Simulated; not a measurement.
# C₇H₁₄: one molecule under many settings

Aim: run C₇H₁₄ under a spread of inputs, and see what each costs and gives.

Program: an electronic-structure code, Gaussian basis. Level of theory: the settings change from run to run. These are calculated values, not measurements.

### 1 The relaxed structure

The structure was relaxed beforehand with PBE0-D4 in a triple-zeta def2 set.

21 atoms, charge 0, spin multiplicity 1.

Atoms are counted from 1 here; the program's logs count them from 0.

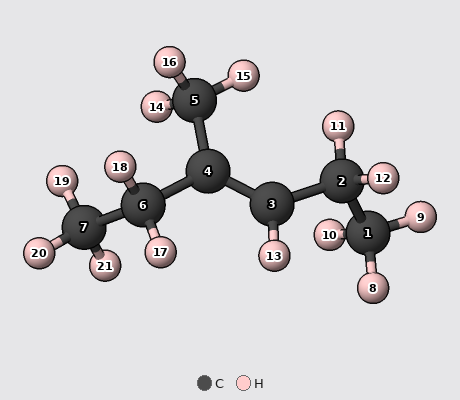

The structure; carbon dark grey, hydrogen pink; atoms are numbered from 1 in the order of the file.

### 2 revPBE0/aug-cc-pVDZ

This run has atoms shaken by 0.08 Å, high accuracy.

The input, in.yaml:

```yaml
crystal:
  periodic: [false, false, false]
  atoms:
    - {symbol: C, position_ang: [-1.690656, -2.387711, 0.361564]}
    - {symbol: C, position_ang: [-0.293480, -2.277304, 0.023692]}
    - {symbol: C, position_ang: [0.251822, -0.789995, 0.631099]}
    - {symbol: C, position_ang: [0.591194, 0.309943, -0.155937]}
    - {symbol: C, position_ang: [0.673589, 0.211464, -1.607666]}
    - {symbol: C, position_ang: [1.134781, 1.426983, 0.565875]}
    - {symbol: C, position_ang: [0.147920, 2.758926, 0.379011]}
    - {symbol: H, position_ang: [-1.886562, -2.273492, 1.520690]}
    - {symbol: H, position_ang: [-2.121697, -3.476205, 0.168967]}
    - {symbol: H, position_ang: [-2.277102, -1.755290, 0.105922]}
    - {symbol: H, position_ang: [-0.248314, -2.182257, -0.958625]}
    - {symbol: H, position_ang: [0.299790, -2.829931, 0.505869]}
    - {symbol: H, position_ang: [0.269290, -0.600427, 1.603213]}
    - {symbol: H, position_ang: [-0.182968, 1.069693, -2.029121]}
    - {symbol: H, position_ang: [0.432859, -0.613527, -2.076794]}
    - {symbol: H, position_ang: [1.580346, 0.601133, -2.003700]}
    - {symbol: H, position_ang: [1.039090, 1.269860, 1.600561]}
    - {symbol: H, position_ang: [2.052315, 1.847427, 0.131160]}
    - {symbol: H, position_ang: [-0.059217, 3.007413, -0.649413]}
    - {symbol: H, position_ang: [0.439334, 3.479406, 0.937077]}
    - {symbol: H, position_ang: [-0.981546, 2.575351, 0.716875]}
basis:
  gaussian: {orbitals: aug-cc-pVDZ}
hamiltonian: {xc: {name: revPBE0}}
accuracy: high
output: {forces: true}
```

Launch:

```
> dft run in.yaml --threads 2 --pin off --events-out ev --progress --plain --max-ram 32768MiB --backend cuda --devices 0, --max-vram 18GiB
```

Standard output:

```text
Functional definition: revPBE0
  name "revPBE0"
  cite "Zhang & Yang, Phys. Rev. Lett. 80, 890 (1998) doi:10.1103/PhysRevLett.80.890"
  cite "Adamo & Barone, J. Chem. Phys. 110, 6158 (1999) doi:10.1063/1.478522"
  cite "Perdew, Burke & Ernzerhof, Phys. Rev. Lett. 77, 3865 (1996) doi:10.1103/PhysRevLett.77.3865"
  parameter a = 0.25
  parameter kappa = 1.245
  parameter beta = 0.06672455060314922
  exchange = (1 - a)*pbe_x(kappa = kappa, mu = beta*pi^2/3) + a*exact_x
  correlation = pbe_c(beta = beta)
5509 factors; integrals over basis functions are off by at most 3.1e-9 eV
mean field evaluation 1: about -7461.4463 eV, gradient 8.5e1 eV
mean field evaluation 2: about -7454.3474 eV, gradient 9.7e1 eV
mean field evaluation 4: about -7479.8307 eV, gradient 7.5e0 eV
mean field evaluation 8: about -7480.1663 eV, gradient 8.6e-1 eV
mean field evaluation 16: about -7480.1682 eV, gradient 5.2e-5 eV
mean field -7480.16815279 eV, -274.8911093749 hartree, gradient 5.8e-8 eV, S^2 0.000000; 0 other end points of the search recorded, 0 dependent functions left out
the calculation of the forces begins
reference -7480.16816590 eV, -274.8911098569 hartree; 28, 28 occupied and 259, 259 virtual orbitals, 5509 factors
Total energy: -7480.16816590 eV, -274.8911098569 hartree
Atom 0 at    -1.690656    -2.387711     0.361564 Å, force     3.610068   -10.854002     7.378559 eV/Å
Atom 1 at    -0.293480    -2.277304     0.023692 Å, force    -2.667637     8.872185     1.942080 eV/Å
Atom 2 at     0.251822    -0.789995     0.631099 Å, force    -0.795570    -0.903052    -7.531029 eV/Å
Atom 3 at     0.591194     0.309943    -0.155937 Å, force    -0.010350    -4.953659     1.665455 eV/Å
Atom 4 at     0.673589     0.211464    -1.607666 Å, force    -2.274442     7.552233     0.427900 eV/Å
Atom 5 at     1.134781     1.426983     0.565875 Å, force    -2.329499     4.722036    -1.749336 eV/Å
Atom 6 at     0.147920     2.758926     0.379011 Å, force    -4.200428    -7.119667    -2.661639 eV/Å
Atom 7 at    -1.886562    -2.273492     1.520690 Å, force     0.726629    -0.536633    -1.542774 eV/Å
Atom 8 at    -2.121697    -3.476205     0.168967 Å, force     0.648140     2.017450     0.038591 eV/Å
Atom 9 at    -2.277102    -1.755290     0.105922 Å, force    -7.528787     8.455185    -4.669804 eV/Å
Atom 10 at    -0.248314    -2.182257    -0.958625 Å, force     1.173081    -0.157119    -4.883966 eV/Å
Atom 11 at     0.299790    -2.829931     0.505869 Å, force     4.857841    -5.616328     3.315001 eV/Å
Atom 12 at     0.269290    -0.600427     1.603213 Å, force    -0.039331     0.126981     4.914742 eV/Å
Atom 13 at    -0.182968     1.069693    -2.029121 Å, force     2.182193    -2.185052     0.764026 eV/Å
Atom 14 at     0.432859    -0.613527    -2.076794 Å, force    -1.360776    -4.842774    -2.121932 eV/Å
Atom 15 at     1.580346     0.601133    -2.003700 Å, force     1.235144     0.447290    -0.390306 eV/Å
Atom 16 at     1.039090     1.269860     1.600561 Å, force     0.893902    -0.287794     1.665968 eV/Å
Atom 17 at     2.052315     1.847427     0.131160 Å, force     0.477266    -0.534903     0.593429 eV/Å
Atom 18 at    -0.059217     3.007413    -0.649413 Å, force     0.660973     0.448985    -0.715065 eV/Å
Atom 19 at     0.439334     3.479406     0.937077 Å, force     2.540483     5.594556     3.767779 eV/Å
Atom 20 at    -0.981546     2.575351     0.716875 Å, force     2.201100    -0.245918    -0.207677 eV/Å
Dipole moment:     0.062665     0.040876    -0.058775 e Å
```

Wall time 12 s (1 × H100 (card shared with other runs) with 2 threads of AMD EPYC 7R13, shared host); peak host memory 1.4 GiB.

Largest force 13.612 eV/Å, dipole 0.46 D.

### 3 B3LYP5/def2-TZVPD

The input, in.yaml:

```yaml
crystal:
  periodic: [false, false, false]
  atoms:
    - {symbol: C, position_ang: [-1.670332, -2.370278, 0.522431]}
    - {symbol: C, position_ang: [-0.229072, -2.104335, 0.098127]}
    - {symbol: C, position_ang: [0.262623, -0.780165, 0.580986]}
    - {symbol: C, position_ang: [0.620230, 0.287360, -0.134561]}
    - {symbol: C, position_ang: [0.619704, 0.342399, -1.630592]}
    - {symbol: C, position_ang: [1.062315, 1.547439, 0.556577]}
    - {symbol: C, position_ang: [0.128290, 2.732706, 0.334042]}
    - {symbol: H, position_ang: [-1.777044, -2.308926, 1.608841]}
    - {symbol: H, position_ang: [-1.999592, -3.364215, 0.209721]}
    - {symbol: H, position_ang: [-2.346391, -1.632758, 0.083277]}
    - {symbol: H, position_ang: [-0.147745, -2.183878, -0.987974]}
    - {symbol: H, position_ang: [0.411609, -2.893259, 0.511139]}
    - {symbol: H, position_ang: [0.308083, -0.683453, 1.666040]}
    - {symbol: H, position_ang: [-0.097168, 1.083425, -1.997376]}
    - {symbol: H, position_ang: [0.371530, -0.612120, -2.091695]}
    - {symbol: H, position_ang: [1.603397, 0.650977, -2.000730]}
    - {symbol: H, position_ang: [1.151552, 1.352984, 1.628920]}
    - {symbol: H, position_ang: [2.066054, 1.816891, 0.202720]}
    - {symbol: H, position_ang: [0.068505, 3.011124, -0.720411]}
    - {symbol: H, position_ang: [0.476331, 3.609930, 0.884352]}
    - {symbol: H, position_ang: [-0.882888, 2.498174, 0.676177]}
basis:
  gaussian: {orbitals: def2-TZVPD}
hamiltonian: {xc: {name: B3LYP5}}
```

Same command.

Standard output:

```text
Functional definition: B3LYP5
  name "B3LYP5"
  cite "Stephens, Devlin, Chabalowski & Frisch, J. Phys. Chem. 98, 11623 (1994) doi:10.1021/j100096a001"
  cite "Becke, Phys. Rev. A 38, 3098 (1988) doi:10.1103/PhysRevA.38.3098"
  cite "Lee, Yang & Parr, Phys. Rev. B 37, 785 (1988) doi:10.1103/PhysRevB.37.785"
  cite "Vosko, Wilk & Nusair, Can. J. Phys. 58, 1200 (1980) doi:10.1139/p80-159"
  parameter a0 = 0.2
  parameter ax = 0.72
  parameter ac = 0.81
  exchange = (1 - a0 - ax)*slater_x + ax*b88_x + a0*exact_x
  correlation = (1 - ac)*vwn5_c + ac*lyp_c
1932 factors; their error is unknown
mean field evaluation 1: about -7465.4499 eV, gradient 9.1e1 eV
mean field evaluation 2: about -7450.0350 eV, gradient 1.2e2 eV
mean field evaluation 4: about -7484.9900 eV, gradient 7.8e0 eV
mean field evaluation 8: about -7485.1286 eV, gradient 1.9e-1 eV
mean field evaluation 16: about -7485.0649 eV, gradient 4.8e-4 eV
mean field -7485.06485756 eV, -275.0710599563 hartree, gradient 1.2e-5 eV, S^2 0.000000; 0 other end points of the search recorded, 0 dependent functions left out
reference -7485.06522459 eV, -275.0710734444 hartree; 28, 28 occupied and 357, 357 virtual orbitals, 1932 factors
Total energy: -7485.06522459 eV, -275.0710734444 hartree
```

Wall time 5.5 s (1 × H100 (card shared with other runs) with 2 threads of AMD EPYC 7R13, shared host).

### 4 wB97X/6-31G*

Edit in.yaml of step 3 so:

```diff
@@ -25,3 +25,3 @@
 basis:
-  gaussian: {orbitals: def2-TZVPD}
-hamiltonian: {xc: {name: B3LYP5}}
+  gaussian: {orbitals: "6-31G*"}
+hamiltonian: {xc: {name: wB97X}}
```

Launch:

```
> dft run in.yaml --threads 2 --pin off --events-out ev --progress --plain --max-ram 32768MiB --backend cpu
```

Standard output:

```text
Functional definition: wB97X
  name "wB97X"
  cite "Chai & Head-Gordon, J. Chem. Phys. 128, 084106 (2008) doi:10.1063/1.2834918"
  cite "Becke, J. Chem. Phys. 107, 8554 (1997) doi:10.1063/1.475007"
  parameter omega = 0.3/bohr
  parameter cx = 0.157706
  parameter cx1 = 0.726479
  parameter cx2 = 1.04760
  parameter cx3 = -5.70635
  parameter cx4 = 13.2794
  parameter css1 = -4.33879
  parameter css2 = 18.2308
  parameter css3 = -31.7430
  parameter css4 = 17.2901
  parameter cos1 = 2.37031
  parameter cos2 = -11.3995
  parameter cos3 = 6.58405
  parameter cos4 = -3.78132
  # The coefficients of nought are those of the uniform gas.
  exchange = spin_sum(e_x_unif_sr(omega)*poly(b97_u_x, 1 - cx, cx1, cx2, cx3, cx4)) + cx*exact_x_sr(omega)
      + exact_x_lr(omega)
  correlation = spin_sum(e_c_pw_same_spin*poly(b97_u_same, 1, css1, css2, css3, css4))
      + integral(e_c_pw_opposite_spin*poly(b97_u_opposite, 1, cos1, cos2, cos3, cos4))
1785 factors; their error is unknown
391 factors; integrals over basis functions are off by at most 4.0e-6 eV
mean field evaluation 1: about -7481.7744 eV, gradient 4.0e1 eV
mean field evaluation 2: about -7484.2637 eV, gradient 2.5e1 eV
mean field evaluation 4: about -7485.7126 eV, gradient 5.1e-1 eV
mean field evaluation 8: about -7485.5941 eV, gradient 5.1e-1 eV
mean field evaluation 16: about -7485.5947 eV, gradient 6.4e-5 eV
mean field -7485.59467465 eV, -275.0905303752 hartree, gradient 6.5e-5 eV, S^2 0.000000; 0 other end points of the search recorded, 0 dependent functions left out
reference -7485.59464667 eV, -275.0905293469 hartree; 28, 28 occupied and 105, 105 virtual orbitals, 1785 factors
Total energy: -7485.59464667 eV, -275.0905293469 hartree
```

It took 8 s on 2 threads of AMD EPYC 7R13, shared host.

### 5 B3LYP5/def2-SVP

This run has finite nuclei, the search for lower states set to full.

Edit in.yaml of step 4 so:

```diff
@@ -25,3 +25,4 @@
 basis:
-  gaussian: {orbitals: "6-31G*"}
-hamiltonian: {xc: {name: wB97X}}
+  gaussian: {orbitals: def2-SVP, nuclear_model: gaussian}
+hamiltonian: {xc: {name: B3LYP5}}
+scf: {lower_state_search: full}
```

Launched as before.

Standard output:

```text
Functional definition: B3LYP5
  name "B3LYP5"
  cite "Stephens, Devlin, Chabalowski & Frisch, J. Phys. Chem. 98, 11623 (1994) doi:10.1021/j100096a001"
  cite "Becke, Phys. Rev. A 38, 3098 (1988) doi:10.1103/PhysRevA.38.3098"
  cite "Lee, Yang & Parr, Phys. Rev. B 37, 785 (1988) doi:10.1103/PhysRevB.37.785"
  cite "Vosko, Wilk & Nusair, Can. J. Phys. 58, 1200 (1980) doi:10.1139/p80-159"
  parameter a0 = 0.2
  parameter ax = 0.72
  parameter ac = 0.81
  exchange = (1 - a0 - ax)*slater_x + ax*b88_x + a0*exact_x
  correlation = (1 - ac)*vwn5_c + ac*lyp_c
1918 factors; their error is unknown
mean field evaluation 1: about -7462.3975 eV, gradient 7.4e1 eV
mean field evaluation 2: about -7456.8387 eV, gradient 8.6e1 eV
mean field evaluation 4: about -7476.7414 eV, gradient 2.9e0 eV
mean field evaluation 8: about -7476.7621 eV, gradient 6.1e-2 eV
mean field evaluation 16: about -7462.3484 eV, gradient 7.4e1 eV
mean field -7476.71192256 eV, -274.7640952566 hartree, gradient 8.2e-5 eV, S^2 0.000000; 0 other end points of the search recorded, 0 dependent functions left out
reference -7476.71220020 eV, -274.7641054598 hartree; 28, 28 occupied and 140, 140 virtual orbitals, 1918 factors
Total energy: -7476.71220020 eV, -274.7641054598 hartree
```

Run time: 3.6 s. Hardware: 2 threads of AMD EPYC 7R13, shared host.

### 6 HF/def2-SVPD

Set apart from the defaults: finite nuclei, the search for lower states set to full.

Edit in.yaml of step 5 so:

```diff
@@ -25,4 +25,4 @@
 basis:
-  gaussian: {orbitals: def2-SVP, nuclear_model: gaussian}
-hamiltonian: {xc: {name: B3LYP5}}
+  gaussian: {orbitals: def2-SVPD, nuclear_model: gaussian}
+hamiltonian: {xc: {name: HF}}
 scf: {lower_state_search: full}
```

Launched as before.

Standard output:

```text
Functional definition: HF
  name "HF"
  cite "Fock, Z. Phys. 61, 126 (1930) doi:10.1007/BF01340294"
  parent pbe
  exchange = exact_x
  correlation = 0
2429 factors; their error is unknown
mean field evaluation 1: about -7424.8825 eV, gradient 3.8e1 eV
mean field evaluation 2: about -7428.8748 eV, gradient 1.3e1 eV
mean field evaluation 4: about -7429.4210 eV, gradient 5.3e-1 eV
mean field evaluation 8: about -7429.4950 eV, gradient 4.7e-1 eV
mean field -7429.49549875 eV, -273.0289236860 hartree, gradient 2.7e-5 eV, S^2 0.000000; 0 other end points of the search recorded, 0 dependent functions left out
reference -7429.49549875 eV, -273.0289236860 hartree; 28, 28 occupied and 224, 224 virtual orbitals, 2429 factors
Total energy: -7429.49549875 eV, -273.0289236860 hartree
```

It took 3.1 s on 2 threads of AMD EPYC 7R13, shared host.

(Part 1 of 2 ends here.)
